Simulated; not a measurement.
# Phonons of La₃AlN under compression and expansion

La₃AlN (space group Pm3̄m, No. 221), with a = 5.027 Å. Phonons computed with PBEsol in the unnamed code at this volume V and at 0.97 and 1.03 V.

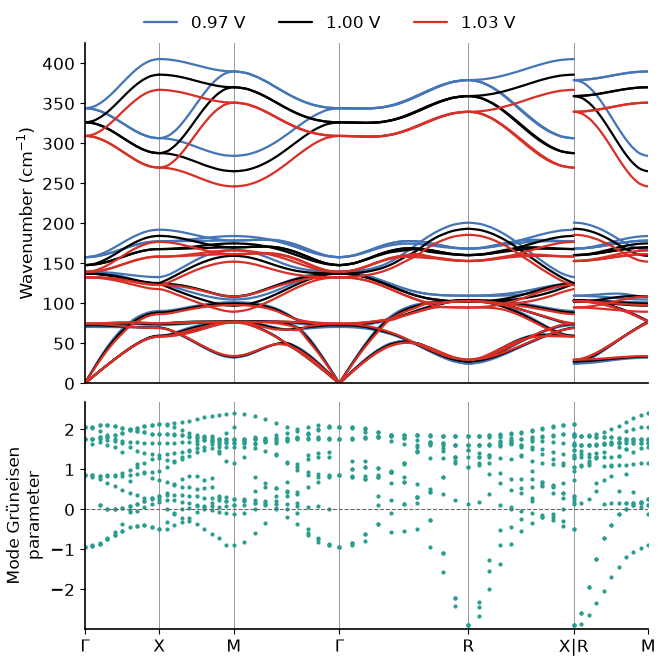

From 97 to 103 % of the volume the highest frequency goes from 406 cm⁻¹ to 367 cm⁻¹. Not every branch softens on expansion: branch 6 between Γ and R, about 20 % of the way from Γ hardens. The lower panel gives the mode Grüneisen parameters, −d ln ω / d ln V, one dot for each branch and wavevector. Their median on this path is 1.30. The lowest, −2.9, is negative: that mode hardens when the crystal expands.

The run says nothing on whether this crystal structure is the stable one.

Measured cost of this study's runs, whether or not they are used above (unnamed code, PBEsol, La3AlN, 5 atoms, cutoff 420 eV), all on 4 threads of Arm Neoverse V1, shared host:

| run | k-mesh | q-mesh | runs | wall time |
| --- | --- | --- | --- | --- |
| SCF | 4×4×4 | – | 1 | 1.1 s |
| cell relaxation | 8×8×8 | – | 2 | 11 to 14 s each |
| DFPT phonons | 8×8×8 | – | 1 | 84 s |
| DFPT phonons | 8×8×8 | 2×2×2 | 3 | 6.6 to 7.1 min each |
| SCF | 8×8×8 | – | 2 | 2.7 to 2.9 s each |
